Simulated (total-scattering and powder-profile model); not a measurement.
# How small crystallites broaden the lines of CsO₂

CsO₂ (space group I4/mmm, No. 139); a = 4.477 Å and c = 7.350 Å. The lines were simulated for Cu Kα₁ radiation with everything equal but the crystallites: large ones, ones of 20 nm and 12 nm, and ones with a microstrain of 0.1 %. The left panel shows the shape that the simulation gives one line, without its neighbours; the right one shows the widths of all lines.

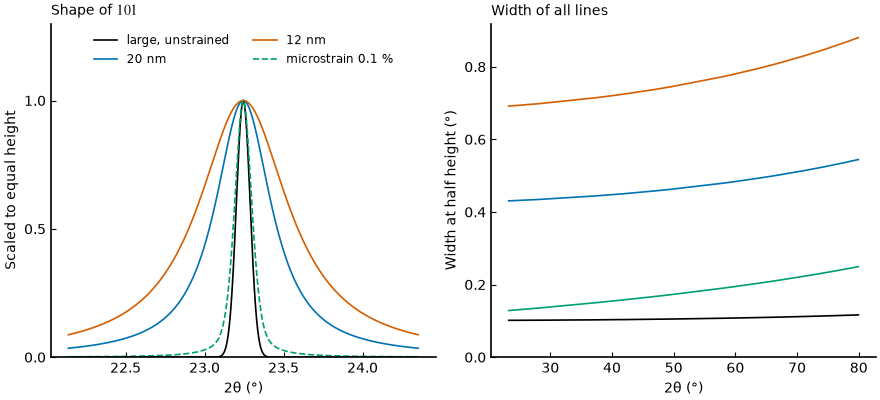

(101) at 23.2° is 0.102° wide for large, unstrained crystallites, which is the instrument's share, and 0.692° for crystallites of 12 nm. Scherrer's formula D = 0.9λ/(β cos θ), with the difference of 0.590° as β, gives 13.7 nm against the 12 nm put in; the two widths don't simply add, since the instrument's part is Gaussian and that of the size Lorentzian. Microstrain, a spread of the lattice constants, broadens lines by 4ε tan θ and so acts most at high angles (0.129° to 0.249° wide over this range at 0.1 %), while the size broadens them by 1/cos θ, nearly evenly at low angles. That difference tells the two apart.
